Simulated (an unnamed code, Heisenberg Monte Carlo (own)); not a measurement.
## From J_ij to an ordering temperature, by hand: KNiF3

Task: from a short table of exchange couplings for KNiF3, derive the molecular field and what follows from it.

Method: PBEsol with U = 6 eV on Ni d; plane-wave spin-polarised DFT, collinear, PAW, exchange couplings from one run's states; PAW set soft_1, in the unnamed code.

The experiments to compare with:

“Incipient geometric lattice instability of cubic fluoroperovskites” (2021, arxiv:2110.13026) quotes from earlier work for KNiF3, cubic perovskite (literature value for the cubic antiferromagnet): ordering temperature (Neel temperature) 244.8 K.

The database entry behind the starting cell differs from later determinations by our own check (about 0.35 % short), so it need not match the best structure at ambient conditions.

In doubt: couplings from runs with rigid moments are approximate, which bears on exchange couplings and what follows from them.

## Step 1: Starting point

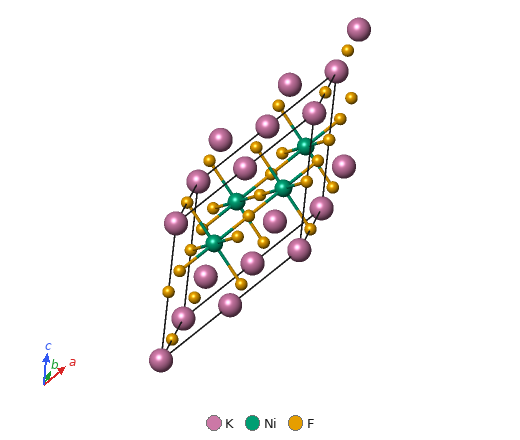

The starting structure, seen slightly off an axis (potassium pink, nickel teal, fluorine orange). 1×2×1 cells are drawn. Some periodic images of atoms are drawn too.

## Step 2: What the run gave

Contents of input.yaml:

```yaml
crystal:
  lattice:
    - [8.0, 0.0, 0.0]
    - [4.0, 4.0, 0.0]
    - [4.0, 0.0, 4.0]
  atoms:
    - { symbol: K, position: [0.0, 0.0, 0.0] }
    - { symbol: K, position: [0.5, 0.0, 0.0] }
    - { symbol: Ni, position: [0.75, 0.5, 0.5], spin: 1.7 }
    - { symbol: Ni, position: [0.25, 0.5, 0.5], spin: -1.7 }
    - { symbol: F, position: [0.0, 0.5, 0.0] }
    - { symbol: F, position: [0.5, 0.5, 0.0] }
    - { symbol: F, position: [0.5, 0.5, 0.5] }
    - { symbol: F, position: [0.0, 0.5, 0.5] }
    - { symbol: F, position: [0.0, 0.0, 0.5] }
    - { symbol: F, position: [0.5, 0.0, 0.5] }
magnetization:
  spin_polarized: true
kpoints:
  mp_grid: { grid: [4, 8, 8] }
  band_path:
    path:
      - [0.0, 0.0, 0.0]
      - [0.0, 0.5, 0.0]
      - [0.25, 0.625, 0.25]
      - [0.75, 0.75, 0.375]
      - [0.0, 0.0, 0.0]
      - [0.5, 0.5, 0.5]
      - [0.5, 0.75, 0.25]
    npoints: 11
hamiltonian:
  xc: pbesol
  hubbard:
    sites: [{ species: Ni, l: d, u_eff: 6.0, starting_ns: occupation_matrices }]
    projectors: ortho-atomic
  pseudopotentials: { kind: paw, paw: { folder: soft_1 }, xc_functional: pbe }
scf:
  occupations: { method: fermi_dirac, width: 0.05 }
  lower_state_search: "off"
output:
  write_bands: true
  eigenstates:
    nscf_kmesh: { grid: [4, 8, 8] }
    top_band: c96
    exchange_couplings: { magnetic: [{ species: Ni }] }
checkpoint:
  read: ground.run
```

Run with:

```bash
$ dft run input.yaml --threads 4 --pin off --max-ram 8192MiB --backend cpu --events-out ev --progress --plain --runs-dir out
```

Numbers of over 12 decimals in the logs are rounded to 6 here.

The log of the run:

```text
[...]
k-point 0 ↑: bands = [... 44 lower, 3.6630, 3.7767, 3.7767, 3.7767, 9.7028, 9.7028, 10.0562, 13.8159, ... 8 higher]
  k-point 1 ↑: bands = [... 44 lower, 3.7502, 3.7535, 3.7644, 3.7644, 9.6111, 9.7030, 10.3617, 13.9238, ... 8 higher]
  k-point 2 ↑: bands = [... 44 lower, 3.6616, 3.6995, 3.7888, 3.7888, 9.4007, 9.7036, 11.1903, 14.0346, ... 8 higher]
  k-point 18 ↓: bands = [... 44 lower, 3.6621, 3.6621, 3.9982, 3.9982, 9.5016, 9.5016, 12.5107, 12.6121, ... 8 higher]
Occupation matrices written to <dir>
[key lines of the parts left out:]
SCF converged after 11 iterations
Magnetization: 0.0000 μB (48.0000 up, 48.0000 down)
Free energy (F): -19447.833923 eV
Fermi energy:    6.618986 eV
```

Elapsed: 1.8 min, on 4 threads of Intel Xeon Platinum 8488C (Sapphire Rapids), shared host; peak memory 2.1 GiB.

This run about the antiferromagnetic state, at constrained moments, gave the couplings below. The convention is E = −Σ J_ij e_i·e_j over ordered pairs of unit vectors, so every pair counts twice and J > 0 favours parallel moments. The Ni atoms that carry the moments see the same couplings, so one of them stands for all; s is +1 for neighbours whose moment is parallel in this state and −1 for opposed ones.

| distance (Å) | neighbours z | s | J (meV) |
| --- | --- | --- | --- |
| 4.00 | 6 | -1 | -5.87 |
| 5.66 | 12 | +1 | -0.0993 |

Shells beyond 5.66 Å are left out: from this cut on the running sum stays, over the next shells, within 2.5 % of the sum out to 11.3 Å, so closeness to the program's value is partly built in; the exercise shows the formula.

## Step 3: The molecular field

Replace the neighbours of one spin by their thermal mean, ⟨e_j⟩ = s_j m ẑ. Since each pair enters the energy twice, the spin feels E = −h e_z with h = 2 J₀ m and J₀ = Σ z s J. A classical unit vector in this field has m = L(h/k_BT), and the Langevin function starts as L(x) ≈ x/3. A solution with m ≠ 0 first appears where 2 J₀/(3 k_BT) = 1.

| distance (Å) | z × s × J | term (meV) | running J₀ (meV) | 2 J₀/3k_B (K) |
| --- | --- | --- | --- | --- |
| 4.00 | 6 × (-1) × (-5.87) | 35.2 | 35.2 | 272 |
| 5.66 | 12 × (+1) × (-0.0993) | -1.19 | 34.0 | 263 |

With k_B = 0.08617 meV/K: T = 2 × 34.03 / (3 × 0.08617) = 263 K. The program, summing all shells, gives 267 K.

## Step 4: Energies of other orders

The energy of a collinear order is −Σ z s J a spin, with the signs s of that order. Summed by program over every pair out to 11.3 Å, against the free energies of self-consistent runs at a smearing of 0.05 eV (meV a magnetic atom, above «antiferro q=(1/2,1/2,1/2) +−»; q in fractions of the reciprocal vectors of the smallest cell):

| typed order | from the couplings | self-consistent | largest moment (μB) |
| --- | --- | --- | --- |
| antiferro q=(0,1/2,1/2) +− | 21.9 | 22.5 | 1.73 |
| antiferro q=(0,0,1/2) +− | 45.4 | 46.5 | 1.75 |
| ferro + | 70.5 | 72.8 | 1.76 |

## Step 5: Summary of results

```
J₀ from the table                     : 34.0 meV
mean-field temperature by hand        : 263 K
mean-field temperature of the program : 267 K
```

In words: The table gives J₀ = 34.0 meV and a mean-field temperature of 263 K, 1.3 % from the program's value. Summed by distance, the neighbours at 4.00 Å support the order most, with 35.2 meV. The couplings miss the energies of the other orders by up to 3 %; leaving out the last 1 Å of pairs moves the sums by under 0.01 meV. Fluctuations lower the estimate: 175 K by Tyablikov, 177 K by Monte Carlo (own code), smoothed heat-capacity peak and 195 K by its susceptibility peak, against 267 K in mean field.

**Limits.** The temperatures are classical; the common factor (S+1)/S = 2 would raise each of them, so which level comes nearest to experiment can rest on a cancellation. On simple test lattices, Monte Carlo cells of this size put the heat-capacity peak about 5 % under the transition. In sibling runs with other settings (the kind of rotation, the Hubbard U and strain; 1 of 12 at rigid moments) the mean-field temperature, where this order stays the lowest by its couplings, runs from 159 to 716 K. This exercise is set only for crystals whose listed pairs give the program's mean-field value within 4 %, so that agreement is no test of the method. Temperatures are for classical spins of fixed length. The cell is a database entry; whether it is the phase that this substance takes at low temperature was not checked, so the results belong to this structure alone. The program's own search for lower states was off in the run that this rests on.

Computed beside measured:

```
                quantity  measured  mean field, by hand      Tyablikov  Monte Carlo (own code), smoothed heat-capacity peak  its susceptibility peak
ordering temperature (K)     244.8         263 (+7.5 %)  175 (-28.6 %)                                        177 (-27.6 %)            195 (-20.2 %)
```

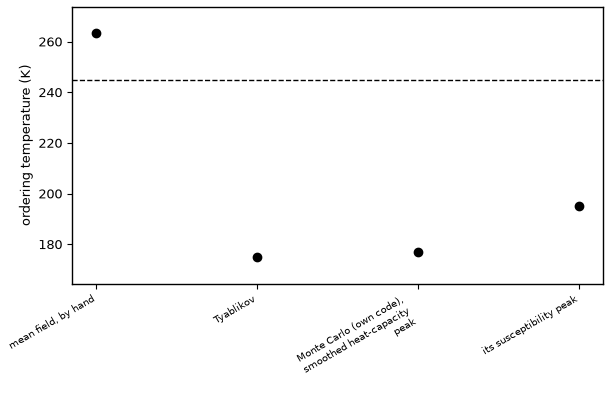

The ordering temperature by level; the dashed line is the measured value.

Measured values from arxiv:2110.13026 (2021).

How well it matches: For the ordering temperature, of the levels listed nearest comes mean field, by hand (+7.5 %) and farthest Tyablikov (-28.6 %). No cell relaxation is part of this session.

[Logs and program files are shortened in this print: banners, set-up blocks, solver, clock and traceback lines can be left out without a mark of their own.]

[Logs are printed without paths, hosts, clocks, repeated set-up lines and the standing remarks that a program may print on its own settings, such as how far it seeks lower states.]

[Hosts, paths, dates, database ids (printed as entryN), source tags and the programs' standing remarks are cut or masked in the printed files.]

[Where a cell is said to come from a database of computed structures, the database is the Materials Project.]
